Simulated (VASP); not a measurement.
# Which band structure is which?

ZnS and ZnSe in one structure type (F4̄3m), both computed with r²SCAN in VASP. They differ in one element alone, S and Se, which stand in one column of the periodic table. Each panel has its zero at its own valence-band top.

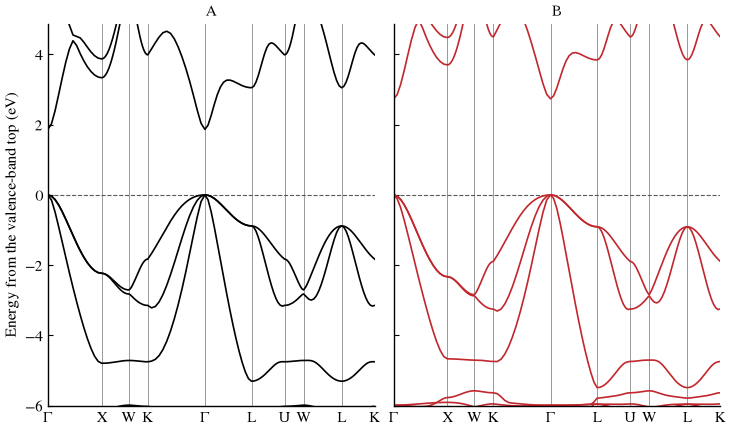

**Which panel shows which compound? The gap falls down the column in these runs.**

A is ZnSe and B is ZnS.

```
compound  a (Å)  gap on the path (eV)    kind  valence top  conduction bottom
     ZnS   5.38                  2.73  direct            Γ                  Γ
    ZnSe   5.67                  1.86  direct            Γ                  Γ
```

Both gaps are direct on this path. Spin–orbit coupling is left out, which matters most for the heaviest of them.

Wall times of the underlying runs (VASP, SCF and bands, r2SCAN, 2 atoms, cutoff 400 eV), on shared hosts:

| formula | k-mesh | hardware | wall time |
| --- | --- | --- | --- |
| ZnS | 7×7×7 | 2 MPI ranks of AMD EPYC 7R43 (Zen 3) | 4.2 min |
| ZnSe | 6×6×6 | 2 MPI ranks of Intel Xeon 6975P-C (Granite Rapids) | 62 s |
